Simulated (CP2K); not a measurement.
**C6ClF5 (chloropentafluorobenzene), step by step**

We compute a geometry optimisation (PM6), then the harmonic vibrations of C6ClF5 (chloropentafluorobenzene). 

The results are computed with CP2K 2026.2.

4 further runs of the same task are left out: 1 that didn't finish, 3 set aside as unsound or not needed.

**What was measured.**

CRC Handbook of Chemistry and Physics quotes, for the gas at 298.15 K: heat of formation -193.4 kcal/mol.

How close the calculation comes is told below.

## 1. The system as given

The species is C6ClF5 (12 atoms), meant as a singlet with charge 0. SMILES: `Fc1c(F)c(F)c(Cl)c(F)c1F`. All atoms were displaced at random from a relaxed shape. The run starts from this shape.

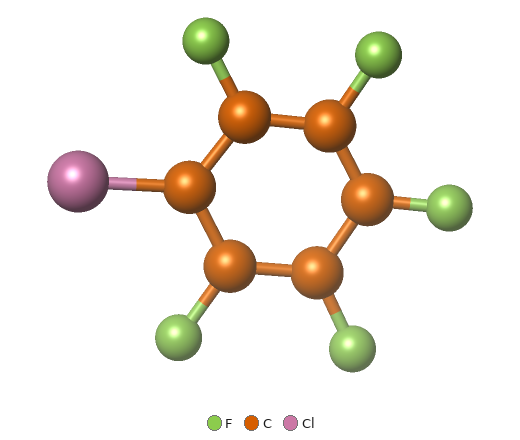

The structure, seen from a chosen angle (fluorine green, carbon orange, chlorine pink).

## 2. A geometry optimisation at PM6 (run 1)

The input, job.inp:

```
&GLOBAL
  PROJECT job
  RUN_TYPE GEO_OPT
  PRINT_LEVEL LOW
&END GLOBAL

&FORCE_EVAL
  METHOD Quickstep
  &DFT
    # Quickstep
    &QS
      METHOD PM6
      EPS_DEFAULT 1.0E-10
      &SE
        &COULOMB
          CUTOFF [angstrom] 50
          RC_RANGE [angstrom] 0
        &END COULOMB
        &EXCHANGE
          CUTOFF [angstrom] 50
          RC_RANGE [angstrom] 0
        &END EXCHANGE
      &END SE
    &END QS
    &POISSON
      PERIODIC NONE
      POISSON_SOLVER ANALYTIC
    &END POISSON
    &SCF
      SCF_GUESS ATOMIC
      EPS_SCF 1.0E-07
      MAX_SCF 150
      ADDED_MOS 8
      &DIAGONALIZATION
        ALGORITHM STANDARD
      &END DIAGONALIZATION
      &MIXING
        METHOD DIRECT_P_MIXING
        ALPHA 0.4
      &END MIXING
    &END SCF
    # extra output
    &PRINT
      &MOMENTS
        PERIODIC F
        REFERENCE COM
        MAX_MOMENT 1
      &END MOMENTS
      &MULLIKEN OFF
      &END MULLIKEN
      &HIRSHFELD OFF
      &END HIRSHFELD
    &END PRINT
  &END DFT
  # atoms, cell and kinds
  &SUBSYS
    # vacuum box
    &CELL
      ABC 13.7 14.6 14.2
      PERIODIC NONE
    &END CELL
    &COORD
      F      6.440949     5.388358     5.124658
      C      6.684080     6.308063     5.991540
      C      5.920841     7.484617     5.950826
      F      4.997549     7.666237     5.008408
      C      6.087702     8.429117     6.933280
      F      5.372004     9.624778     6.882812
      C      7.042657     8.278872     7.958756
      Cl     7.230115     9.514864     9.191592
      C      7.763384     7.072627     7.929733
      F      8.702451     6.938461     8.894816
      C      7.555641     6.153239     6.971764
      F      8.249363     4.975222     7.070922
    &END COORD
  &END SUBSYS
&END FORCE_EVAL

&MOTION
  &GEO_OPT
    OPTIMIZER BFGS
    MAX_ITER 100
    MAX_FORCE 1.0E-04
    RMS_FORCE 6.7E-05
  &END GEO_OPT
  &PRINT
    &TRAJECTORY
      &EACH
        GEO_OPT 1
      &END EACH
    &END TRAJECTORY
    &FORCES ON
      &EACH
        GEO_OPT 1
      &END EACH
    &END FORCES
    &RESTART OFF
    &END RESTART
    &RESTART_HISTORY OFF
    &END RESTART_HISTORY
  &END PRINT
&END MOTION
```

Command:

```bash
$ OMP_NUM_THREADS=1 cp2k.psmp job.inp > job.out
```

What it wrote:

```text
CP2K| version string:                                       CP2K version 2026.2
[...]
 GLOBAL| Method name                                                        CP2K
[...]
 GLOBAL| Run type                                                        GEO_OPT
[...]
                             - Atoms:                                         12
[...]
                             - Spherical basis functions:                     53
[...]
 Number of electrons:                                                         66
[...]
     1 P_Mix/Diag. 0.40E+00    0.0     0.54624265      -111.7318525961 -1.12E+02
[...]
  *** SCF run converged in    27 steps ***
[...]
 ENERGY| Total FORCE_EVAL ( QS ) energy [hartree]           -122.848518183943156
[...]
 OPT| Step number                                                              0
[...]
 OPT| Total energy [hartree]                                     -122.8485181839
[...]
 OPT| Step number                                                             14
[...]
 OPT| Total energy [hartree]                                     -122.8728742760
[...]
 OPT| Step number                                                             15
[...]
 OPT| Total energy [hartree]                                     -122.8728743738
[...]
 ***                    GEOMETRY OPTIMIZATION COMPLETED                      ***
[...]
    10 DIIS/Diag.  0.40E-07    0.0     0.00000008      -122.8728743738 -1.99E-13
  *** SCF run converged in    10 steps ***
  Core-core repulsion energy [eV]:                           9219.47731137160372
  Core Hamiltonian energy [eV]:                             -5493.14369786035786
  Two-electron integral energy [eV]:                       -14139.74912731184486
  Electronic energy [eV]:                                  -12563.01826151627938
  Total energy [eV]:                                        -3343.54095014467566
  Atomic reference energy [eV]:                              3334.72258772123314
  Heat of formation [kcal/mol]:                              -203.35628457670370
[...]
 SE_DIPOLE| Moment [Debye]         -0.05747194      -0.28796344      -0.28361784
 SE_DIPOLE| Derivative [a.u.]       0.00000000       0.00000000       0.00000000
 ENERGY| Total FORCE_EVAL ( QS ) energy [hartree]           -122.872874373828836
[...]
```

It took 1.4 s on 1 thread of Arm Neoverse N1, shared host; peak memory 0.14 GiB.

Step by step:

```csv
step,energy from the first frame kept (eV),largest force (eV/Å)
1,0.0000,1.7702
2,-0.0581,0.5406
3,-0.0706,0.2937
4,-0.0734,0.0971
5,-0.0741,0.0667
6,-0.0748,0.0449
7,-0.0753,0.0481
8,-0.0754,0.0405
9,-0.0755,0.0336
10,-0.0756,0.0256
11,-0.0756,0.0156
12,-0.0756,0.0094
13,-0.0756,0.0101
14,-0.0756,0.0100
15,-0.0756,0.0054
16,-0.0756,0.0054
```

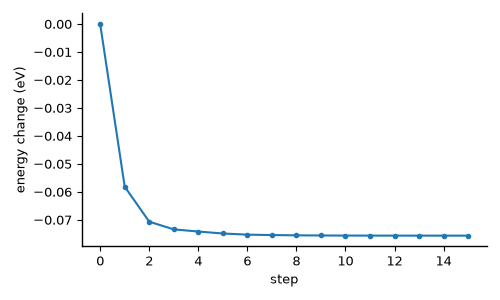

Energy along the run.

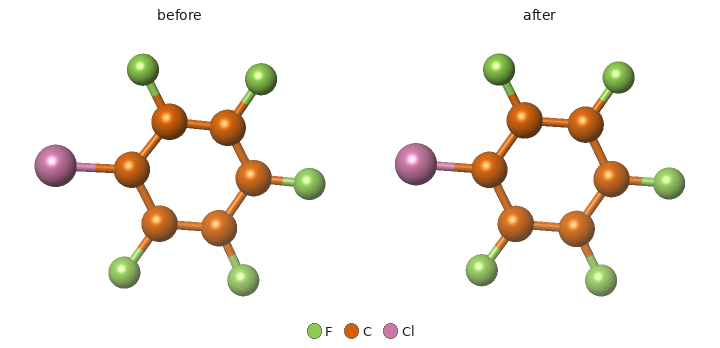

Before and after, at one scale.

After the run. Bond lengths: F1–C2 1.326 Å, C2–C3 1.404 Å, C3–F4 1.327 Å, C3–C5 1.403 Å, C5–F6 1.325 Å, C5–C7 1.402 Å, C7–Cl8 1.692 Å, C7–C9 1.402 Å, C9–F10 1.325 Å, C2–C11 1.404 Å, C9–C11 1.403 Å, C11–F12 1.327 Å. Some angles: F1–C2–C3 120.0°, F1–C2–C11 120.0°, C3–C2–C11 120.0°, C2–C3–F4 120.1°, C2–C3–C5 119.6°, F4–C3–C5 120.3°, C3–C5–F6 120.9°, C3–C5–C7 120.9°, F6–C5–C7 118.2°, C5–C7–Cl8 120.5°.

## 3. Vibrational wavenumbers at PM6 (run 2)

The input, molecule.xyz:

```xyz
12

F      6.447437     5.368178     5.071146
C      6.634463     6.303747     5.992130
C      5.882549     7.489292     5.951300
F      4.984514     7.675709     4.991802
C      6.086401     8.473856     6.929818
F      5.390760     9.601718     6.914876
C      7.030990     8.290772     7.949005
Cl     7.269126     9.484376     9.124855
C      7.775359     7.103542     7.978940
F      8.664605     6.945368     8.948728
C      7.584242     6.108792     7.008149
F      8.296276     4.989323     7.048454
```

The input, job.py:

```python
import numpy as np
from ase.io import read
from ase.calculators.cp2k import CP2K
from ase.vibrations import Vibrations
from ase.thermochemistry import IdealGasThermo

atoms = read("molecule.xyz")
atoms.set_cell([13.7, 14.6, 14.1])
atoms.center()
inp = """
&FORCE_EVAL
   METHOD QS
   &DFT
      CHARGE 0
      MULTIPLICITY 1
      &QS
         METHOD PM6
         EPS_DEFAULT 1.0E-10
         &SE
            &COULOMB
               CUTOFF [angstrom] 50
               RC_RANGE [angstrom] 0
            &END COULOMB
            &EXCHANGE
               CUTOFF [angstrom] 50
               RC_RANGE [angstrom] 0
            &END EXCHANGE
         &END SE
      &END QS
      &POISSON
         PERIODIC NONE
         POISSON_SOLVER ANALYTIC
      &END POISSON
      &SCF
         SCF_GUESS ATOMIC
         EPS_SCF 1.0E-08
         MAX_SCF 150
         ADDED_MOS 8
         &DIAGONALIZATION
            ALGORITHM STANDARD
         &END DIAGONALIZATION
         &MIXING
            METHOD DIRECT_P_MIXING
            ALPHA 0.4
         &END MIXING
      &END SCF
      &PRINT
         &MOMENTS
            PERIODIC F
            REFERENCE COM
            MAX_MOMENT 1
         &END MOMENTS
         &MULLIKEN OFF
         &END MULLIKEN
         &HIRSHFELD OFF
         &END HIRSHFELD
      &END PRINT
   &END DFT
   &SUBSYS
   &END SUBSYS
&END FORCE_EVAL
"""
cp2k = CP2K(command="cp2k.psmp -s", label="gas", inp=inp, basis_set=None, basis_set_file=None, potential_file=None, pseudo_potential=None, xc=None, cutoff=None, max_scf=None, charge=None, uks=False,
            force_eval_method=None, print_level="LOW", poisson_solver=None, stress_tensor=False)
atoms.calc = cp2k
energy = atoms.get_potential_energy()
print(f"energy {energy:.6f} eV")
vib = Vibrations(atoms, delta=0.02)
vib.run()
vib.summary()
modes = vib.get_energies()[-30:]
thermo = IdealGasThermo(vib_energies=modes, potentialenergy=energy, atoms=atoms, geometry="nonlinear", symmetrynumber=2, spin=0, ignore_imag_modes=True)
thermo.get_gibbs_energy(temperature=200, pressure=101325.0)
```

Command:

```bash
$ OMP_NUM_THREADS=1 python job.py
```

What it wrote:

```text
energy -3343.540950 eV
---------------------
  #    meV     cm^-1
---------------------
  0    1.2i      9.5i
  1    0.8i      6.8i
  2    0.6i      5.0i
  3    0.0i      0.2i
  4    0.0i      0.0i
  5    0.0       0.0
  6   11.1      89.2
  7   13.3     107.2
  8   17.2     138.6
  9   26.4     212.9
 10   26.8     216.3
 11   32.5     261.9
 12   32.7     263.4
 13   36.4     293.6
 14   37.5     302.2
 15   46.4     374.3
 16   48.3     389.7
 17   50.0     403.0
 18   51.0     411.5
 19   64.8     522.8
 20   75.3     607.6
 21   76.3     615.6
 22   76.5     617.3
 23   83.5     673.7
 24   84.4     680.5
 25  113.8     918.2
 26  128.9    1040.0
 27  140.3    1131.6
 28  146.1    1178.1
 29  160.4    1293.4
 30  171.1    1380.1
 31  189.2    1525.8
 32  195.0    1572.7
 33  196.3    1583.5
 34  203.5    1641.4
 35  203.8    1643.8
---------------------
Zero-point energy: 1.369 eV
Enthalpy components at T = 200.00 K:
===============================
Enthalpy components at T = 200.00 K:
===============================
E_pot              -3343.541 eV
E_ZPE                  1.369 eV
Cv_trans (0->T)        0.026 eV
Cv_rot (0->T)          0.026 eV
Cv_vib (0->T)          0.088 eV
-------------------------------
U                  -3342.032 eV
===============================
(C_v -> C_p)           0.017 eV
-------------------------------
H                  -3342.015 eV
===============================

Entropy components at T = 200.00 K and P = 101325.0 Pa:
=================================================
{"":15s}{"S":13s}     {"T*S:13s}
S_trans (1 bar)    0.0017287 eV/K        0.346 eV
S_rot              0.0012442 eV/K        0.249 eV
S_elec             0.0000000 eV/K        0.000 eV
S_vib              0.0007153 eV/K        0.143 eV
S (1 bar -> P)    -0.0000011 eV/K       -0.000 eV
-------------------------------------------------
S                  0.0036870 eV/K        0.737 eV
=================================================

Free energy components at T = 200.00 K and P = 101325.0 Pa:
=======================
    H      -3342.015 eV
 -T*S         -0.737 eV
-----------------------
    G      -3342.752 eV
=======================
```

gas.out, cut to the lines that bear on the results:

```text
CP2K| version string:                                       CP2K version 2026.2
[...]
 GLOBAL| Method name                                                        CP2K
[...]
 GLOBAL| Run type                                                   ENERGY_FORCE
[...]
 *** WARNING in qs_kind_types.F:2264 :: Information provided in the input ***
 *** file regarding BASIS for KIND <F> will be ignored!                   ***
 *** WARNING in qs_kind_types.F:2264 :: Information provided in the input ***
 *** file regarding BASIS for KIND <C> will be ignored!                   ***
 *** WARNING in qs_kind_types.F:2264 :: Information provided in the input ***
 *** file regarding BASIS for KIND <Cl> will be ignored!                  ***
[...]
  *** SCF run converged in    37 steps ***
[...]
 SE_DIPOLE| Moment [Debye]         -0.04969253      -0.28573506      -0.27828367
[... 50 lines left out ...]
  *** SCF run converged in    32 steps ***
[...]
    33 DIIS/Diag.  0.25E-07
```

Run time: 11 s. Hardware: 1 thread of Arm Neoverse N1, shared host; peak memory 0.14 GiB.

## 4. What came out

```
                                                          quantity             value
                               run 1, PM6: total energy at the end     -122.87287 Eh
                                         run 1, PM6: dipole moment            0.41 D
                                     run 1, PM6: heat of formation   -203.4 kcal/mol
                                          run 2, PM6: total energy     -122.87286 Eh
                                     run 2, PM6: heat of formation   -203.3 kcal/mol
                            run 2, PM6: lowest harmonic wavenumber           89 cm⁻¹
                           run 2, PM6: highest harmonic wavenumber         1644 cm⁻¹
                                     run 2, PM6: zero-point energy      132.1 kJ/mol
run 2, PM6: ideal-gas entropy at 200 K (symmetry number 2 as used)  85.0 cal/(mol K)
```

The optimisation (run 1, PM6) took 15 steps. The measured heat of formation at 298 K is -193.4 kcal/mol (CRC Handbook of Chemistry and Physics); the method is off by -9.9 kcal/mol. All 30 modes (run 2, PM6) are real, so the shape is a minimum at this level.
